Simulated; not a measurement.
**Single-point calculation of ZrS$_{2}$**

The run: single-point calculation of ZrS$_{2}$ (12 atoms in the cell). Method and program: DFT PBE+D3(BJ), scalar-relativistic, plane waves, PAW, no spin polarisation.

The structure derives from an entry of the Crystallography Open Database. It belongs to a series of runs on one base structure; here: all atoms moved at random (sigma 0.06 A a component), cell strained at random (sigma 0.05). Figures and captions count atoms from 1; the log counts them from 0 in places.

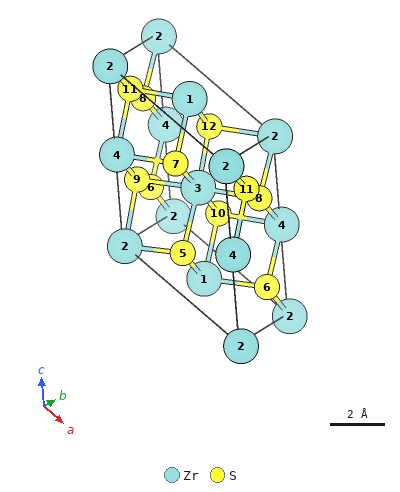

Figure 1. The structure as given in the input (ball-and-stick view of the cell of the calculation, seen slightly off an axis; atoms are numbered from 1 in the order of the input). Near neighbours in the crystal (not all of them lie inside the picture): Zr has 6 S at 2.46 to 2.75 Å; S has 3 Zr at 2.46 to 2.75 Å.

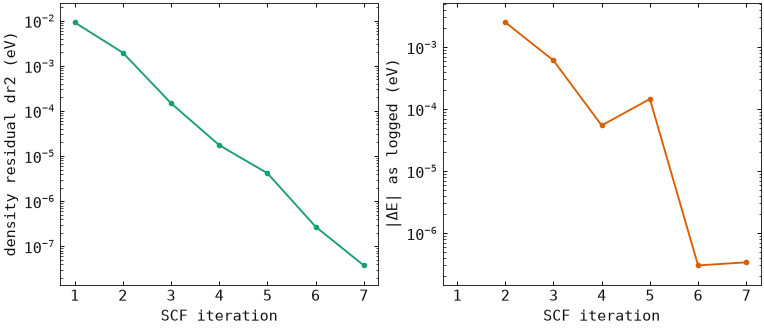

Figure 2. Convergence of the self-consistent field: density residual dr2 and size of the energy change against the SCF iteration. The residual falls at every step.

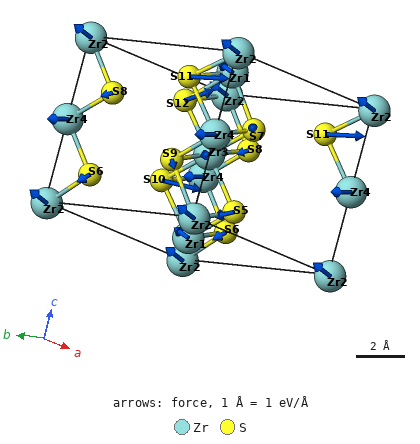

Figure 3. Forces on the atoms as blue arrows (ball-and-stick view of the cell of the calculation, seen at an oblique angle; atoms are numbered from 1 in the order of the input). The largest act on S10 (1.73 eV/Å); S11 (1.70 eV/Å); S12 (1.37 eV/Å); Zr4 (1.24 eV/Å), among others. The geometry is not a stationary point of this energy.

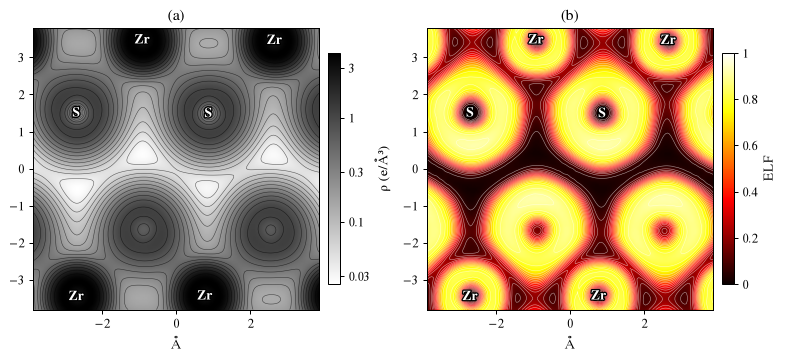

Figure 4. (a) valence electron density; (b) electron localisation function on the (010) plane of the conventional cell. The section cuts through Zr and S sites. Zr–S (2.66 Å): ρ at the midpoint is about 0.37 e/Å³; the ELF is about 0.40 at the midpoint. Away from the nuclei the density in this plane falls to 0.03 e/Å³ at its lowest. The strong features right at Zr lie inside the PAW spheres (semicore, d or f shells) and say nothing about bonding. In a PAW calculation such maps are meaningful between the atoms, not at the nuclei.

These pictures come from the run below.

The input
```yaml
crystal:
  lattice:
    - [1.724591414, -3.1994204584, 6.116710486]
    - [1.639127485, -3.1813936476, -6.0796513008]
    - [3.6717142382, 6.558635298, 0.017226484]
  atoms:
    - { symbol: Zr, position: [0.4969742244, 0.4888343557, 0.0008303161] }
    - { symbol: Zr, position: [0.0162422886, 1.0037855849, -0.0046776564] }
    - { symbol: Zr, position: [0.5030752753, 0.5037808481, 0.5078366729] }
    - { symbol: Zr, position: [0.0098870952, 1.0080703445, 0.5008443882] }
    - { symbol: S, position: [0.4568532655, 0.1932676541, 0.1706619487] }
    - { symbol: S, position: [0.9634256941, 0.7170201557, 0.1760529195] }
    - { symbol: S, position: [0.4525086175, 0.2032562435, 0.664382383] }
    - { symbol: S, position: [0.9626758932, 0.7098947683, 0.6706624801] }
    - { symbol: S, position: [0.0465830732, 0.2854532275, 0.3362638397] }
    - { symbol: S, position: [0.5297641664, 0.798002262, 0.3305757064] }
    - { symbol: S, position: [0.0401924664, 0.3106460964, 0.8328786661] }
    - { symbol: S, position: [0.5218179404, 0.7779884592, 0.8136883359] }
basis:
  ecutwfc: 420
kpoints:
  mp_grid: { grid: [6, 6, 6] }
hamiltonian:
  xc: pbe
  dispersion: d3bj
scf:
  occupations: { method: gaussian, width: 0.05 }
output:
  forces: true
  stress: true
  eigenvalues: true
  write_density: true
  write_potential: true
  elf: true
  volumetric_format: npy
```

Launched with:
```bash
dft run input.yaml --threads 2 --pin off --max-ram 5120MiB --backend cpu --events-out ev --progress --plain --runs-dir out
```

Log
```
Engine: dft, x86_64-unknown-linux-gnu
Pseudopotentials: kind: paw
Pseudopotential: Zr, paw, valence charge 12, recommended cutoff 420 eV (normal), Zr.paw
Pseudopotential: S, paw, valence charge 6, recommended cutoff 420 eV (normal), S.paw
Functional definition: PBE
  parameter kappa = 0.804
  parameter beta = 0.06672455060314922
  exchange = pbe_x(kappa = kappa, mu = beta*pi^2/3)
  correlation = pbe_c(beta = beta)
Crystal: 12 atoms, lattice volume = 277.390 Å³
Basis set: ecut = 420 eV, 5437 PW (Γ), exchange–correlation on 96×96×108 points (8 copies of the dense FFT grid, shifted against one another)
Bands: 60, of which v1, the nominal top of the filled ones, is band 48 counted from 1 (47 counted from 0)
Symmetry: 1 space group operations
Space group: P1 (ITA 1), of the structure as read, at distance tolerance 6.5e-5 Å
k-points: 112 of 216 (time reversal used)
Non-local potential: Zr, projectors of the file, l = 0: 3, l = 1: 2, l = 2: 2, l = 3: 2
Non-local potential: S, projectors of the file, l = 0: 2, l = 1: 2, l = 2: 2
PAW form: soft (Blöchl's): semilocal exchange-correlation on the pseudo side does not see the compensation charge
PAW one-centre angular grid: Zr, 590 points (default); XC on 64 Gauss nodes
PAW one-centre angular grid: S, 110 points (default); XC on 64 Gauss nodes
Initial density: superposition of atomic densities (neutral atoms: chi_scale 0, normalization atom), corrected by the library's trained network
Initial wavefunctions: pseudopotential atomic-orbital guess
Functional: x = pbe(κ = 0.804, μ = 0.2195149727645171), c = pbe(β = 0.06672455060314922)
SCF iter   1: F=—  HF=-23973.576342 eV  |F-HF|=—  |Δ(HF+E_count)|=         —  Δρ=1.52e-3  dr2=9.16e-3  ethr=1.77e-3  ⟨swp⟩=5.7  Hψ=26297  notcnv=0  defer=70
preconditioner: auto → Resta (q_TF=auto, 2.286 Å⁻¹)  ε∞=7.3  [insulator: Δε(μ)=0.380 eV  Ē_g=7.085 eV  σ=0.050 eV  W_gap=1.00  n_scr=60 (ndim 8)  ℏωp=17.8 eV  f_vac=0.015  D(μ)=0.00/eV (n_scr^D=0)  ε∞_Penn≈7.3]
SCF iter   2: F=—  HF=-23973.573845 eV  |F-HF|=—  |Δ(HF+E_count)|=   2.50e-3  Δρ=7.94e-4  dr2=1.95e-3  ethr=9.54e-6  ⟨swp⟩=2.0  Hψ=13104  notcnv=0  defer=108
SCF iter   3: F=—  HF=-23973.574451 eV  |F-HF|=—  |Δ(HF+E_count)|=   6.06e-4  Δρ=1.95e-4  dr2=1.48e-4  ethr=2.03e-6  ⟨swp⟩=2.0  Hψ=8727  notcnv=0  defer=108
SCF iter   4: F=—  HF=-23973.574505 eV  |F-HF|=—  |Δ(HF+E_count)|=   5.44e-5  Δρ=6.58e-5  dr2=1.74e-5  ethr=1.54e-7  ⟨swp⟩=2.0  Hψ=8699  notcnv=0  defer=108
SCF iter   5: F=—  HF=-23973.574360 eV  |F-HF|=—  |Δ(HF+E_count)|=   1.45e-4  Δρ=2.27e-5  dr2=4.16e-6  ethr=1.81e-8  ⟨swp⟩=2.0  Hψ=8815  notcnv=0  defer=108
SCF iter   6: F=—  HF=-23973.574360 eV  |F-HF|=—  |Δ(HF+E_count)|=   3.00e-7  Δρ=8.64e-6  dr2=2.72e-7  ethr=4.33e-9  ⟨swp⟩=2.0  Hψ=8726  notcnv=0  defer=108
SCF iter   7: F=-23973.574361 eV  HF=-23973.574361 eV  |F-HF|=4.21e-9  |Δ(HF+E_count)|=   3.37e-7  Δρ=2.64e-6  dr2=3.76e-8  ethr=1.04e-10  ⟨swp⟩=14.7  Hψ=47358  notcnv=0
SCF 1 converged in 7 iterations: F = -23973.574361 eV  dr2 = 3.76e-8
  greatest PAW one-centre occupation: 0.995 electrons in one spin orbital (limit 2), on the Zr atom at site 3 (counted from 0), in its partial waves of l = 0
SCF converged after 7 iterations
Free energy (F): -23973.574361 eV
Harris-Foulkes:  -23973.574361 eV  (|F-HF|=4.21e-9)
Internal energy: -23973.574361 eV  (E = F + TS)
E sigma→0 (E₀):  -23973.574361 eV
Fermi energy:    7.275135 eV
--- Per-component energies (eV) ---
  E_band       = -676.315353
  E_kinetic    = 2177.239976
  E_local      = -5212.492324  (includes V_loc(G=0)·N_el)
  E_nonlocal   = 539.192932
  E_hartree    = 1819.804580
  E_xc         = -1423.847972
  E_vxc        = -1463.073250  (∫ρ·V_xc dr)
  E_paw        = -16615.127445  (= ΣΔE_a)
  E_vpaw       = -356.791518  (= ΣTr[D̂ρ^β])
  E_aug_tail   = 0.000106  (compensation charges beyond the density's cutoff)
  E_ewald      = -5254.253377
  E_disp       = -4.090837  (pairwise vdW)
  E_smearing   = -0.000000  (= −TS)
  E_closure    = 0.000000  (closes the sum)
  Σ components = -23973.574361   (vs F -23973.574361, Δ=0.00e0)
--- Forces (eV/Å), atoms counted from 1 ---
  atom   1  Zr     0.60282704    -0.26337614    -0.69751652
  atom   2  Zr    -0.20979178     0.77242671    -0.84983988
  atom   3  Zr     0.12639889    -0.42544778    -0.36551745
  atom   4  Zr    -0.75536200     0.50244821    -0.84200516
  atom   5  S      0.06321488    -0.68992648    -0.77901758
  atom   6  S     -0.52919917    -0.11363808    -0.47230371
  atom   7  S      0.45275542    -0.17960406    -0.16770439
  atom   8  S     -0.23461159    -0.15315880    -0.48023109
  atom   9  S     -0.42387198    -0.10034375     0.20912837
  atom  10  S      0.02588477     0.02769010     1.73208407
  atom  11  S      0.05216046     0.44804085     1.64178396
  atom  12  S      0.82959793     0.17488698     1.07129416
  max |Σ_I F_I| component: 1.55e-4 eV/Å
--- Stress (GPa, compression-positive) ---
        1.305772      -2.229726      -0.614991
       -2.229726      -5.571219      -1.548933
       -0.614991      -1.548933      -7.443036
  P = ⅓ Tr σ = -3.9028 GPa (-39.028 kbar)
--- Band table (eV; the first three rows and the last of 112) ---
  k-point 0: bands = ["-42.2734", "-42.2170", "-42.0724", "-42.0587", "-20.4091", "-20.3686", "-20.3333", "-20.2632", "-20.2122", "-20.1766", "-20.1526", "-20.0971", "-20.0689", "-20.0616", "-20.0400", "-20.0076", "-5.7618", "-4.9190", "-4.7987", "-4.7575", "-4.4340", "-4.3580", "-4.2104", "-4.0519", "2.4317", "2.4408", "2.5030", "2.5493", "3.5218", "3.6979", "4.0906", "4.2422", "4.2962", "4.3478", "4.3980", "4.4757", "4.6544", "4.7342", "4.7903", "4.9363", "5.7723", "5.9255", "5.9644", "6.1120", "6.4081", "6.6828", "6.7364", "7.0868", "7.5116", "7.6945", "7.7350", "8.2675", "8.6864", "8.9137", "9.9581", "10.0504", "10.3505", "10.7245", "10.7512", "10.9192"]
  k-point 1: bands = ["-42.2733", "-42.2169", "-42.0725", "-42.0588", "-20.4023", "-20.3531", "-20.3212", "-20.2618", "-20.2116", "-20.1763", "-20.1611", "-20.0993", "-20.0727", "-20.0683", "-20.0550", "-20.0104", "-5.6928", "-4.8880", "-4.8030", "-4.7600", "-4.4523", "-4.4046", "-4.2373", "-4.0958", "2.5311", "2.5609", "2.6413", "2.7393", "3.4931", "3.6090", "4.0136", "4.1472", "4.2457", "4.4061", "4.4665", "4.5163", "4.6296", "4.7288", "4.8022", "5.1425", "5.5145", "5.8546", "5.9166", "5.9795", "6.0569", "6.3629", "6.7449", "6.7819", "7.7295", "7.8049", "7.9325", "8.4375", "8.7190", "9.0639", "9.9094", "9.9323", "10.2879", "10.5246", "10.6669", "10.7188"]
  k-point 2: bands = ["-42.2731", "-42.2167", "-42.0729", "-42.0589", "-20.3886", "-20.3158", "-20.2866", "-20.2590", "-20.2105", "-20.1919", "-20.1696", "-20.1083", "-20.0937", "-20.0908", "-20.0692", "-20.0138", "-5.5014", "-4.9480", "-4.8061", "-4.7042", "-4.5180", "-4.4521", "-4.2968", "-4.1896", "2.8155", "2.8666", "2.9451", "3.2269", "3.4421", "3.5031", "3.7803", "4.0392", "4.1795", "4.2744", "4.4463", "4.6109", "4.7981", "4.8335", "4.8758", "5.0243", "5.2348", "5.4680", "5.6438", "5.7100", "5.7853", "5.9629", "6.3942", "6.6553", "7.8610", "8.2483", "8.3733", "8.4473", "9.0667", "9.3118", "9.5751", "9.7442", "9.8306", "10.1621", "10.5009", "10.6452"]
  k-point 111: bands = ["-42.2730", "-42.2166", "-42.0730", "-42.0589", "-20.3817", "-20.2905", "-20.2582", "-20.2512", "-20.2230", "-20.2077", "-20.1682", "-20.1307", "-20.1041", "-20.1008", "-20.0695", "-20.0150", "-5.0985", "-4.9821", "-4.7782", "-4.7244", "-4.6799", "-4.6260", "-4.3464", "-4.2904", "3.1418", "3.2554", "3.2621", "3.3401", "3.7095", "3.7972", "3.8478", "3.8603", "4.0920", "4.1459", "4.4812", "4.5252", "4.6113", "4.6735", "4.7034", "4.7567", "4.8772", "4.9090", "5.6712", "5.6879", "5.8971", "5.9828", "6.1183", "6.1421", "7.9554", "8.1135", "8.9149", "8.9801", "9.4128", "9.5361", "9.6341", "9.7377", "9.8997", "10.1313", "10.5421", "10.5768"]
```

Summary

```tsv
quantity	value
outcome	converged
space group (tolerance 0.01 Å)	P1 (1)
electrons treated	96
free energy	−23973.5744 eV
Fermi energy	7.275 eV
gap on the k-point mesh	0.38 eV
pressure	−3.90 GPa
largest force (length of the vector)	1.732 eV/Å
hardware	2 threads of AMD EPYC (Zen 3), 64 GiB of memory available, shared host
wall time	2.2 min (CPU time 4.3 min)
peak memory	1.4 GiB
```
